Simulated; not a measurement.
## C$_{3}$H$_{9}$GdS$_{3}$: molecular dynamics (part 1 of 2)

The run: molecular dynamics of C$_{3}$H$_{9}$GdS$_{3}$ (Gd(SMe)3), multiplicity 8. Method and program: UKS PBE/def2-SVP.

The geometry comes from this level: PBE-D4/def2-SVP. Figures and captions count atoms from 1; the log counts them from 0 in places.

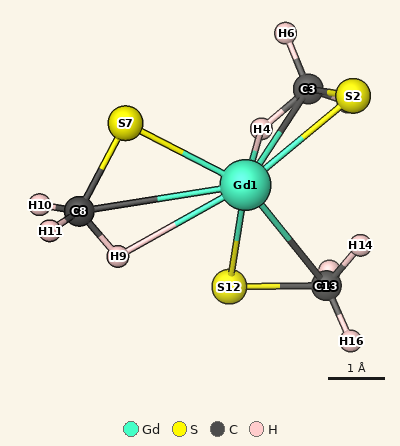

Fig. 1: The starting structure (ball-and-stick view, seen at a tilt; atoms are numbered from 1 in the order of the input). Sticks mark near contacts. Bond lengths as drawn: C–Gd 2.89 to 3.29 Å, C–H 1.11 to 1.13 Å, C–S 1.84 to 1.85 Å, Gd–H 2.42 to 2.66 Å and Gd–S 2.55 to 2.57 Å.

**Summary**

| quantity | value |
| --- | --- |
| outcome | finished |
| mean temperature over the second half | 852 K |
| trajectory | 12 steps, 12 fs |
| ensemble | nve |
| temperature in the input | 1500 K |
| time step | 1 fs |
| potential energy (last step) | −56569.1521 eV |
| ⟨S²⟩ (last step) | 15.768 |
| SCF solution under orbital rotations (last step) | stable |
| largest force (length of the vector) (last step) | 2.988 eV/Å |
| dipole moment (last step) | 2.44 D |
| hardware | 4 threads of Arm Neoverse V2, 23 GiB of memory available, shared host |
| wall time | 2.1 min (CPU time 8 min) |
| peak memory | 0.65 GiB |

**Notes**

So short a trajectory is not equilibrated.

**Input file**
```yaml
crystal:
  periodic: [false, false, false]
  atoms:
    - {symbol: Gd, position_ang: [0.265828, 0.979150, 0.659393]}
    - {symbol: S, position_ang: [2.729662, 0.285856, 0.811033]}
    - {symbol: C, position_ang: [2.223643, -0.675650, -0.676440]}
    - {symbol: H, position_ang: [1.117111, -0.648162, -0.910314]}
    - {symbol: H, position_ang: [2.443265, -1.752197, -0.537127]}
    - {symbol: H, position_ang: [2.745660, -0.305907, -1.579439]}
    - {symbol: S, position_ang: [-0.185899, 2.899259, -0.950773]}
    - {symbol: C, position_ang: [-1.977487, 2.494096, -0.800955]}
    - {symbol: H, position_ang: [-2.193503, 1.661749, -0.080357]}
    - {symbol: H, position_ang: [-2.382398, 2.169755, -1.778773]}
    - {symbol: H, position_ang: [-2.538330, 3.382297, -0.450786]}
    - {symbol: S, position_ang: [-1.454314, -0.930071, 0.514260]}
    - {symbol: C, position_ang: [-0.366483, -2.185247, 1.318099]}
    - {symbol: H, position_ang: [0.622709, -1.770310, 1.619560]}
    - {symbol: H, position_ang: [-0.184814, -3.024134, 0.617927]}
    - {symbol: H, position_ang: [-0.864661, -2.580483, 2.224673]}
basis:
  gaussian: {orbitals: def2-SVP}
magnetization: {spin_polarized: true, initial_magnetization: 7}
hamiltonian: {xc: {name: PBE}}
md: {timestep: 1 fs, n_steps: 12, ensemble: nve, temperature: 1500, initial_velocities: maxwell_boltzmann, seed: 495}
scf: {omitted_lower_state_checks: [starts]}
```

Command:
```bash
dft run in.yaml --threads 4 --pin off --events-out ev --progress --plain --max-ram 6963MiB
```

**What the program printed**
```
Functional definition: PBE
  name "PBE"
  cite "Perdew, Burke & Ernzerhof, Phys. Rev. Lett. 77, 3865 (1996) doi:10.1103/PhysRevLett.77.3865"
  parent pbe
  parameter kappa = 0.804
  parameter beta = 0.06672455060314922
  exchange = pbe_x(kappa = kappa, mu = beta*pi^2/3)
  correlation = pbe_c(beta = beta)
these checks for a lower state are left out or cut short: starts
basis functions trapped inside cores are left out: 1
2320 factors; their error is unknown
mean field evaluation 1: about -56546.6549 eV, gradient 8.0e1 eV
mean field evaluation 2: about -55046.0652 eV, gradient 8.6e2 eV
mean field evaluation 4: about -56547.7195 eV, gradient 6.4e1 eV
mean field evaluation 8: about -56569.9050 eV, gradient 1.5e0 eV
mean field evaluation 16: about -56569.8258 eV, gradient 9.9e-3 eV
mean field -56569.82577286 eV, -2078.9027527475 hartree, gradient 3.2e-5 eV, S^2 15.767014; 0 other end points of the search recorded, 0 dependent functions left out
the calculation of the forces begins
reference -56569.82586168 eV, -2078.9027560118 hartree; 59, 52 occupied and 159, 166 virtual orbitals, 2320 factors
md step     0: t =     0.00 fs  T =  1500.0 K  F+E_penalty+E_count = -56569.82577286 eV  E_kin = 2.714460 eV  conserved = -56567.11131288 eV  (37 SCF iters)
these checks for a lower state are left out or cut short: starts, cluster_reference, orbital_swaps, neighbouring_geometries, increment
basis functions trapped inside cores are left out: 1
2320 factors; their error is unknown
mean field -56569.47167415 eV, -2078.8897398598 hartree, gradient 1.4e-5 eV, S^2 15.767215; 0 other end points of the search recorded, 0 dependent functions left out
[... from here on the field's lines of each further geometry are left out, up to the last ...]
md step     1: t =     1.00 fs  T =  1314.7 K  F+E_penalty+E_count = -56569.47167415 eV  E_kin = 2.379097 eV  conserved = -56567.09257738 eV  (35 SCF iters)
md step     2: t =     2.00 fs  T =   977.3 K  F+E_penalty+E_count = -56568.79838523 eV  E_kin = 1.768502 eV  conserved = -56567.02988280 eV  (34 SCF iters)
md step     3: t =     3.00 fs  T =   879.3 K  F+E_penalty+E_count = -56568.63800875 eV  E_kin = 1.591212 eV  conserved = -56567.04679646 eV  (35 SCF iters)
md step     4: t =     4.00 fs  T =   967.6 K  F+E_penalty+E_count = -56568.82904655 eV  E_kin = 1.751036 eV  conserved = -56567.07801069 eV  (36 SCF iters)
md step     5: t =     5.00 fs  T =   995.0 K  F+E_penalty+E_count = -56568.87549384 eV  E_kin = 1.800513 eV  conserved = -56567.07498125 eV  (35 SCF iters)
md step     6: t =     6.00 fs  T =   912.7 K  F+E_penalty+E_count = -56568.72587565 eV  E_kin = 1.651657 eV  conserved = -56567.07421877 eV  (35 SCF iters)
md step     7: t =     7.00 fs  T =   736.6 K  F+E_penalty+E_count = -56568.39977212 eV  E_kin = 1.333025 eV  conserved = -56567.06674730 eV  (35 SCF iters)
md step     8: t =     8.00 fs  T =   568.9 K  F+E_penalty+E_count = -56568.06668413 eV  E_kin = 1.029469 eV  conserved = -56567.03721504 eV  (35 SCF iters)
md step     9: t =     9.00 fs  T =   615.9 K  F+E_penalty+E_count = -56568.14998916 eV  E_kin = 1.114488 eV  conserved = -56567.03550146 eV  (35 SCF iters)
md step    10: t =    10.00 fs  T =   879.9 K  F+E_penalty+E_count = -56568.66388233 eV  E_kin = 1.592388 eV  conserved = -56567.07149395 eV  (35 SCF iters)
md step    11: t =    11.00 fs  T =  1110.8 K  F+E_penalty+E_count = -56569.09949133 eV  E_kin = 2.010073 eV  conserved = -56567.08941787 eV  (35 SCF iters)
the calculation of the forces begins
reference -56569.15206637 eV, -2078.8779944908 hartree; 59, 52 occupied and 159, 166 virtual orbitals, 2320 factors
these checks for a lower state are left out or cut short: starts
basis functions trapped inside cores are left out: 1
2320 factors; their error is unknown
mean field -56569.15197823 eV, -2078.8779912514 hartree, gradient 2.0e-5 eV, S^2 15.767742; 0 other end points of the search recorded, 0 dependent functions left out
the calculation of the forces begins
reference -56569.15206637 eV, -2078.8779944908 hartree; 59, 52 occupied and 159, 166 virtual orbitals, 2320 factors
md step    12: t =    12.00 fs  T =  1140.7 K  F+E_penalty+E_count = -56569.15197823 eV  E_kin = 2.064250 eV  conserved = -56567.08772825 eV  (17 SCF iters)
```

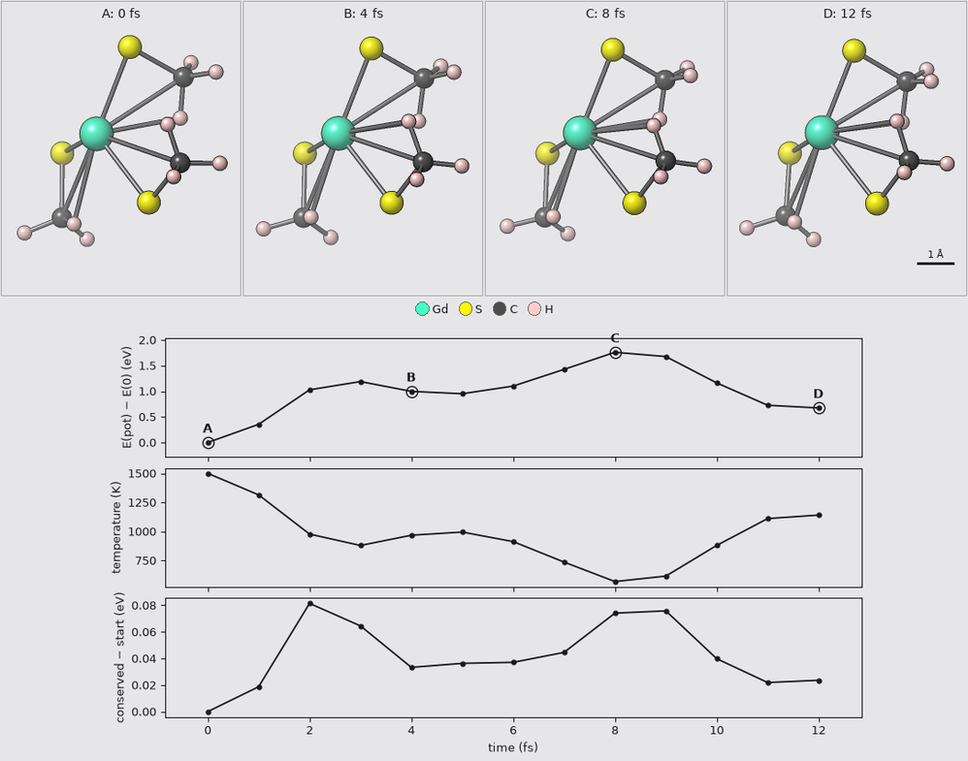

Fig. 2: Frames of the molecular dynamics (ball-and-stick, seen at a tilt) above the curves, on which the letters mark them. The trajectory kept here has 13 frames over 12 fs. The temperature starts at 1500 K, ranges from 569 to 1500 K and averages 852 K over the second half. The potential energy ends 0.674 eV above its first value. The conserved quantity stays within 0.081 eV. After an unweighted best fit of the last frame on the first, the root-mean-square displacement is 0.21 Å, and H5 has moved furthest (0.49 Å).

```
Total energy: -56569.15206637 eV, -2078.8779944908 hartree
Atom 0 at     0.291910     0.980639     0.684573 Å, force    -2.243043     0.319366    -0.251829 eV/Å
Atom 1 at     2.625231     0.348527     0.762332 Å, force     2.199072     0.671653     0.468272 eV/Å
Atom 2 at     2.087264    -0.661833    -0.603539 Å, force    -1.575969    -1.784932     1.805627 eV/Å
Atom 3 at     0.983293    -0.576302    -0.846550 Å, force    -0.083279     0.084114    -0.197499 eV/Å
Atom 4 at     2.112095    -1.686959    -0.154231 Å, force     0.073310     0.012682    -0.742990 eV/Å
Atom 5 at     2.579544    -0.668337    -1.538485 Å, force     1.211643     0.488587    -1.473008 eV/Å
Atom 6 at    -0.175761     2.879277    -0.996842 Å, force     1.547554     0.070664    -0.047786 eV/Å
Atom 7 at    -1.922226     2.602748    -0.856862 Å, force    -1.775360    -0.524419    -0.921680 eV/Å
Atom 8 at    -2.156291     1.828100    -0.063776 Å, force    -0.228179     0.141580    -0.349651 eV/Å
Atom 9 at    -2.374005     2.212231    -1.885715 Å, force     0.567663     0.745045     1.874832 eV/Å
Atom 10 at    -2.408532     3.565125    -0.522791 Å, force    -0.028086    -0.619861    -0.370462 eV/Å
Atom 11 at    -1.479329    -1.022048     0.526406 Å, force    -0.014324     1.240439    -0.126230 eV/Å
Atom 12 at    -0.291693    -2.207462     1.202678 Å, force     0.274182     0.054284     1.211838 eV/Å
Atom 13 at     0.734472    -1.761942     1.436058 Å, force    -0.778567    -0.403351     0.042417 eV/Å
Atom 14 at    -0.173212    -2.963706     0.433225 Å, force     0.315079    -0.762125    -0.283232 eV/Å
Atom 15 at    -0.731027    -2.674786     2.140201 Å, force     0.538301     0.266274    -0.638620 eV/Å
Dipole moment:    -0.040805    -0.077307     0.499445 e Å
Checks for a lower state left out: starts
```

**Trajectory as extended XYZ (Å, eV, eV/Å), 13 frames, from step=0 to step=12**
```
16
Properties=species:S:1:pos:R:3:forces:R:3 step=0 time_fs=0.0 energy=-56569.82577 temperature=1500.0
Gd    0.2658    0.9791    0.6594    0.0026   0.0183   0.0046
S     2.7297    0.2859    0.8110    0.0414   0.0008   0.0090
C     2.2236   -0.6756   -0.6764    0.0165   0.0047  -0.0094
H     1.1171   -0.6482   -0.9103    0.0052  -0.0018  -0.0036
H     2.4433   -1.7522   -0.5371    0.0094  -0.0102  -0.0019
H     2.7457   -0.3059   -1.5794    0.0082  -0.0010  -0.0069
S    -0.1859    2.8993   -0.9508   -0.0104   0.0362  -0.0152
C    -1.9775    2.4941   -0.8010   -0.0005   0.0155  -0.0065
H    -2.1935    1.6617   -0.0804   -0.0065  -0.0008   0.0010
H    -2.3824    2.1698   -1.7788   -0.0051   0.0019  -0.0040
H    -2.5383    3.3823   -0.4508   -0.0064   0.0070  -0.0009
S    -1.4543   -0.9301    0.5143   -0.0356  -0.0302   0.0127
C    -0.3665   -2.1852    1.3181    0.0007  -0.0198   0.0154
H     0.6227   -1.7703    1.6196   -0.0105  -0.0082   0.0041
H    -0.1848   -3.0241    0.6179   -0.0062  -0.0069  -0.0002
H    -0.8647   -2.5805    2.2247   -0.0028  -0.0055   0.0018
16
Properties=species:S:1:pos:R:3:forces:R:3 step=1 time_fs=1.0 energy=-56569.47167 temperature=1314.7
Gd    0.2683    0.9792    0.6615   -0.1027   0.0058  -0.0104
S     2.7193    0.2902    0.8066    0.2706   0.1419   0.0307
C     2.2149   -0.6685   -0.6709   -1.0130  -0.9483   0.8406
H     1.0784   -0.6265   -0.8989    0.6931  -0.1542   0.0699
H     2.4401   -1.7537   -0.4895   -0.2702   0.3859  -0.1261
H     2.7197   -0.3751   -1.5752    0.5323   0.5217  -0.8345
S    -0.1866    2.8973   -0.9545    0.2545   0.0584   0.0205
C    -1.9752    2.4950   -0.7990   -0.0636   3.0145  -3.7305
H    -2.1358    1.7547   -0.1098   -0.8583  -2.8219   2.2772
H    -2.3688    2.1798   -1.8588    0.3648   0.3847   1.7726
H    -2.5163    3.4211   -0.4402    0.1989  -0.6089  -0.3533
S    -1.4561   -0.9391    0.5156   -0.1044   0.1980  -0.0622
C    -0.3593   -2.1885    1.3092    0.3247   0.4534   0.8174
H     0.6639   -1.7281    1.5884   -1.0091  -0.6602  -0.0909
H    -0.2038   -3.0054    0.5897    0.1616  -0.2449  -0.0635
H    -0.8965   -2.5930    2.2230    0.6209   0.2742  -0.5574
16
Properties=species:S:1:pos:R:3:forces:R:3 step=2 time_fs=2.0 energy=-56568.79839 temperature=977.3
Gd    0.2707    0.9793    0.6637   -0.2529   0.0033  -0.0279
S     2.7090    0.2946    0.8021    0.5083   0.2821   0.0630
C     2.2054   -0.6621   -0.6646   -1.6111  -1.5379   1.3657
H     1.0463   -0.6063   -0.8868    1.1277  -0.2867   0.0867
H     2.4343   -1.7515   -0.4430   -0.4914   0.6371  -0.2465
H     2.6987   -0.4394   -1.5789    0.8200   0.8008  -1.2998
S    -0.1871    2.8954   -0.9583    0.4984   0.0927   0.0285
C    -1.9729    2.4983   -0.8001    0.0614   5.6638  -6.7103
H    -2.0863    1.8207   -0.1173   -1.4020  -5.1928   4.4880
H    -2.3516    2.1934   -1.9218    0.4272   0.4668   2.7810
H    -2.4924    3.4542   -0.4331    0.2668  -1.0252  -0.5864
S    -1.4578   -0.9480    0.5169   -0.1615   0.4178  -0.1239
C    -0.3518   -2.1914    1.3009    0.4215   0.7535   1.1725
H     0.6953   -1.6922    1.5564   -1.5862  -1.1254  -0.0660
H    -0.2212   -2.9890    0.5608    0.2965  -0.3867  -0.0576
H    -0.9224   -2.6030    2.2160    1.0773   0.4368  -0.8669
```
